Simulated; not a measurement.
# Charge state 0 of V_O in SiO2 (P3_121), part 2 of 2

Wanted: the geometry of V_O at charge 0 in SiO2 (P3_121), and the states that it brings. We take a cell of 72 host atoms with 1 O taken out.

Plane-wave PAW DFT, r2SCAN; relaxation and single points of a defect supercell.

So far. Step 2 (Relaxation, r2SCAN): Among the atoms that came to bonding distance: Si10–Si29 2.44 Å (from 3.06).

## Step 3: Single point

Level of this step: plane-wave PAW DFT, r2SCAN; single point of a neutral defect supercell on the structure relaxed with r2SCAN; PAW set soft_1.

Defect states can disperse in a cell of this size, so the energy is taken again at a 2×2×2 shifted mesh, on the relaxed structure. This run also reports how far each state near the gap is spread.

The sampling is now a 2×2×2 shifted mesh.

q0.point/input.yaml

```yaml
crystal:
  checkpoint: "../q0.relax.run"
  host: checkpoint
basis:
  ecutwfc: 500
  xc_grid: 2
hamiltonian:
  xc: r2scan
  pseudopotentials: { kind: paw, paw: { folder: soft_1 } }
kpoints:
  mp_grid: { grid: [2, 2, 2], shift: [0.5, 0.5, 0.5] }
scf:
  occupations: { method: fermi_dirac, width: 0.01 }
  max_iter: 80
output:
  forces: true
  eigenvalues: true
  charged_corrections:
    epsilon: [2.49, 2.49, 2.52]
    static_epsilon: [4.64, 4.64, 4.86]
    defect_position: [0.293394, 0.427913, 0.558959]
  eigenstates: { localisation: true }
  populations: true
  band_densities: [{ bands: [v1, v1] }, { bands: [c1, c1] }]
  write_density: true
  write_potential: true
  volumetric_format: npy
  elf: true
checkpoint:
  read: "../q0.relax.run"
  write: "../q0.point.run"
  compress: false
  write_wavefunctions: false
  write_every: 100000
```

On the command line:

```
> dft run input.yaml --threads 8 --pin off --max-ram 22609MiB --backend cpu --events-out ev --progress --plain --runs-dir out
```

Numbers of over 12 decimals in the logs are rounded to 6 here.

The log of the run:

```text
[...]
crystal.checkpoint: the structure is that of <dir>, a `relax` run, at its step 7: its result, under r2scan at a charge of 0 e; 71 atoms read, 0 with a starting moment; crystal.structure_sha256 for this input is
[...]
Crystal: 71 atoms, lattice volume = 908.797 Å³
Basis set: ecut = 500 eV, 23025 PW (Γ), exchange–correlation on 144×144×160 points (8 copies of the dense FFT grid, shifted against one another)
Bands: 260, of which v1, the nominal top of the filled ones, is band 189 counted from 1 (188 counted from 0)
Symmetry: 1 space group operations
[...]
k-points: 4 of 8 (time reversal used)
[...]
Stability of the state it starts from, as read at its close in the unpolarized treatment: not read negative (Ritz values of 1 − χ₀K, real part plus size of imaginary part, from 0.94 to 1.1, by its mixing steps under no symmetry)
[...]
SCF iter   4: F=-42150.729369 eV  HF=-42150.729369 eV  |F-HF|=9.87e-9  |Δ(HF+E_count)|=   4.85e-8  Δρ=1.76e-6  dr2=2.45e-8  dr2_τ=1.23e-9  ethr=2.65e-11  ⟨swp⟩=14.0  Hψ=8256  notcnv=0
SCF 1 converged in 4 iterations: F = -42150.729369 eV  dr2 = 2.45e-8
[...]
SCF converged after 4 iterations
Free energy (F): -42150.729369 eV
[...]
Internal energy: -42150.729369 eV  (E = F + TS)
E sigma→0 (E₀):  -42150.729369 eV
Fermi energy:    5.728151 eV
[...]
--- Forces (eV/Å), atoms counted from 1 ---
  atom   1  Si    -0.00222100    -0.00206450    -0.00112173
  atom   2  Si    -0.00129347    -0.00251797    -0.00306782
  [... 1 atom left out ...]
  atom   4  O     -0.00029781    -0.00275298     0.00502254
  [... 4 atoms left out ...]
  atom   9  O     -0.00187858    -0.00314453     0.00022016
  atom  10  Si    -0.00076555     0.00551697    -0.00143613
  [... 3 atoms left out ...]
  atom  14  O     -0.00287403     0.00418054    -0.00166193
  atom  15  O     -0.00592923     0.00624094    -0.00930666
  [... 9 atoms left out ...]
  atom  25  O      0.00733993     0.00109989     0.00024123
  [... 1 atom left out ...]
  atom  27  Si     0.00191686    -0.00233705    -0.00364174
  [... 1 atom left out ...]
  atom  29  Si     0.00066813    -0.00726544     0.00720258
  [... 3 atoms left out ...]
  atom  33  O      0.00130997    -0.00360168     0.00022128
  atom  34  O      0.00546547     0.00311918    -0.00232187
  [... 37 atoms left out ...]
  max |Σ_I F_I| component: 1.33e-3 eV/Å
--- Band table (eV) ---
[...]
[... further k-points left out ...]
--- Löwdin populations: 71 sites ---
  site symbol       q [e]
     0     Si      2.2000
     1     Si      2.2018
  [... 1 atom left out ...]
     3      O      6.7849
  [... 4 atoms left out ...]
     8      O      6.7841
     9     Si      2.6176
  [... 3 atoms left out ...]
    13      O      6.7866
    14      O      6.7878
  [... 9 atoms left out ...]
    24      O      6.7933
  [... 1 atom left out ...]
    26     Si      2.2018
  [... 1 atom left out ...]
    28     Si      2.6000
  [... 3 atoms left out ...]
    32      O      6.7865
    33      O      6.7822
  [... 37 atoms left out ...]
  spilling = 0.013703 (of n_electrons = 378.000000)
--- Band densities, each state counted as filled ---
  window                                       electrons  max residual (eV)  cut levels
  bands: [v1, v1]                               2.000000             1.9e-9           0
  bands: [c1, c1]                               2.000000             2.0e-4           0
```

It took 61 s on 8 threads of Arm Neoverse V2, shared host; peak memory 5.3 GiB.

Reading the cycles: dr2 is the Hartree energy of the density residual (eV), the measure of convergence; HF is the Harris–Foulkes estimate of the energy, which meets the free energy F at convergence.

Under r2SCAN at a 2×2×2 shifted mesh the largest force component on this structure is 0.01 eV/Å.

From eigenstates.tsv, first k-point; energies on the run's zero. The participation number counts the atoms that a state is spread over, of 71; bands count from 0.

```csv
spin,band,energy (eV),occupation,participation,largest share on,share
both,183,1.811,2.00,38.5,O26,0.05
both,184,1.844,2.00,35.1,O49,0.05
both,185,1.870,2.00,37.7,O66,0.05
both,186,1.883,2.00,34.4,O26,0.08
both,187,1.934,2.00,30.8,O9,0.09
both,188,2.515,2.00,8.0,Si10,0.21
both,189,9.174,0.00,25.5,Si29,0.12
both,190,9.378,0.00,10.6,Si29,0.20
both,191,9.619,0.00,21.9,Si10,0.14
both,192,9.957,0.00,39.0,Si29,0.08
both,193,10.307,0.00,49.8,O5,0.04
```

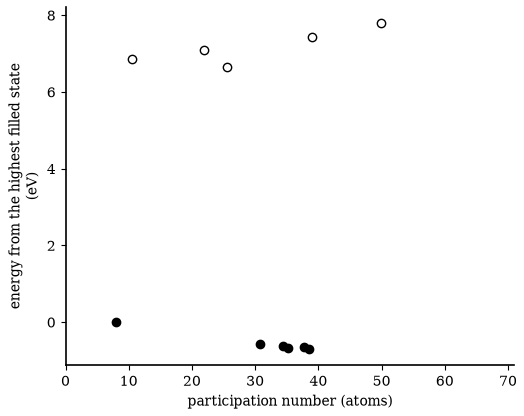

States next to the filling edge at the first k-point: energy against spread. Filled marks are occupied, open marks empty.

Under r2SCAN at the first k-point of a 2×2×2 shifted mesh, the highest filled state is spread over 8 of 71 atoms, and the lowest empty one, 6.66 eV above it, is spread over 26 of 71 atoms.

Löwdin populations of the atoms near the centre, and their excess over far atoms of the same element, which can also hold differences between inequivalent host sites (the log counts sites from 0):

```csv
atom,distance from the centre (Å),electrons,excess
Si29,1.26,2.600,0.402
Si10,1.41,2.618,0.419
O33,2.14,6.787,-0.005
O9,2.41,6.784,-0.008
O4,2.44,6.785,-0.007
O34,2.45,6.782,-0.010
O14,2.55,6.787,-0.005
O15,2.69,6.788,-0.004
```

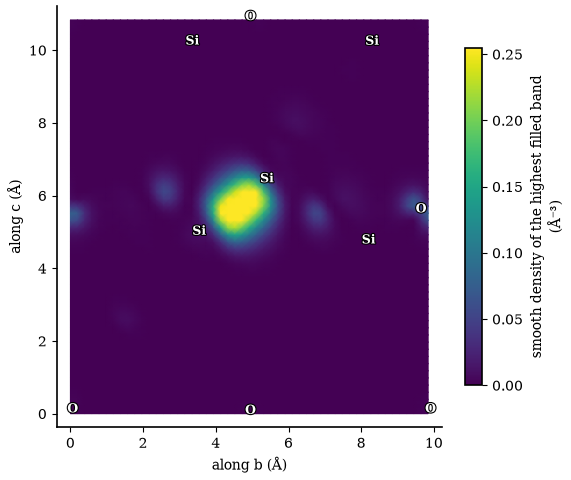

Smooth density of the highest filled band in the bc plane at fractional x = 0.293, through the centre, with atoms of Si and O within 0.45 Å of it.

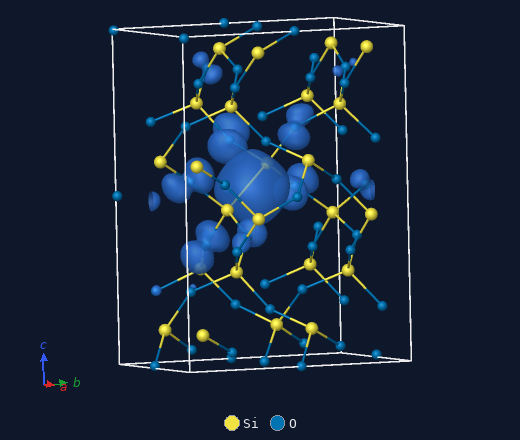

Surface of smooth density of the highest filled band = 0.029 Å⁻³, which holds about 70 % of the integral of its size. Bonds to atoms that aren't drawn are left out.

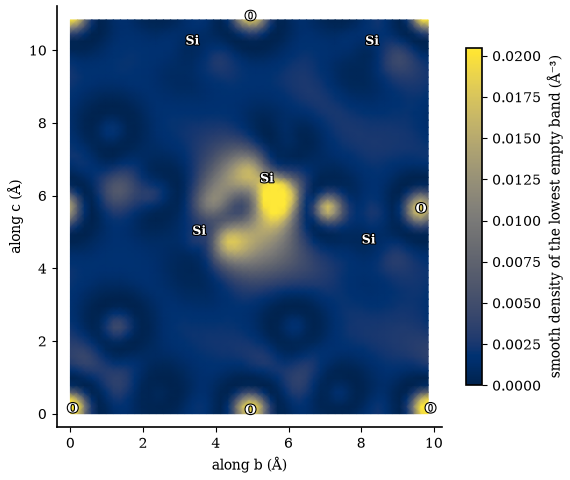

Smooth density of the lowest empty band in the bc plane at fractional x = 0.293, through the centre, with atoms of Si and O within 0.45 Å of it.

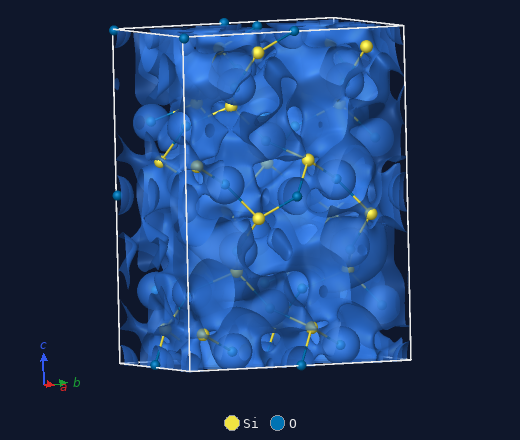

Surface of smooth density of the lowest empty band = 0.0018 Å⁻³, which holds about 70 % of the integral of its size. Bonds to atoms that aren't drawn are left out.

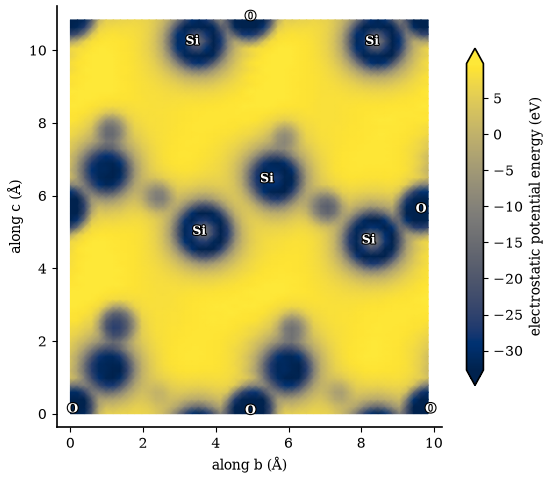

Electrostatic potential energy in the bc plane at fractional x = 0.293, through the centre, with atoms of Si and O within 0.45 Å of it. With pseudopotentials it is smooth inside the atoms' cores, unlike the true potential.

From the caveats of place-levels on the r2SCAN run of this state at a 2×2×2 shifted mesh, each cut to its opening words:

- charge 0: its displacements don't fall off away from the defect: farther atoms stand 0.052 Å off the host's places

## Step 4: Summary of results

```yaml
charge: 0
total_moment: none, the run has no spin polarisation
energy_gained_in_the_first_finished_relaxation_of_this_state_as_set_up: 3.73 eV, from the randomly displaced start
largest_displacement_from_the_ideal_sites: 0.54 Å
atoms_nearest_to_the_centre: Si 1.26, Si 1.41, O 2.14, O 2.41, O 2.44, O 2.45 Å
highest_filled_state_at_the_first_k_point: spread over 8 of 71 atoms
lowest_empty_state_at_the_first_k_point: 6.66 eV above it, spread over 26 of 71 atoms
```

**Reading.** At charge 0 the cell relaxes by 3.73 eV from its start (a figure that depends in part on that start) in its first finished relaxation; after the last one (r2SCAN) atoms stand up to 0.54 Å from the ideal sites; at the first k-point the highest filled state is spread over 8 of 71 atoms and the lowest empty one lies 6.66 eV above it. place-levels (r2SCAN) holds charge 0 at 0 μB, and puts (+1/0) at 0.80 eV (no change of the lowest state) and (0/−1) at 6.77 eV above the valence top, with a gap of 6.60 eV. The energy fell by 3.732 eV from the randomly displaced start; against the sites as typed, O33 ends farthest off, by 0.54 Å, once the mean shift is taken out. Limits: r2SCAN makes the gap too small and tends to spread out bound carriers.

[Logs are printed without paths, hosts, clocks, repeated set-up lines and the standing remarks that a program may print on its own settings, such as how far it seeks lower states.]

[Hosts, paths, dates, database ids (printed as entryN), source tags and the programs' standing remarks are cut or masked in the printed files.]

[A defect's name tells the site on which it was built; relaxed atoms can leave that site.]

[For some hosts the program warned that the k-mesh of the response run may be too coarse for force constants and the static dielectric constant; such warnings are not shown here.]
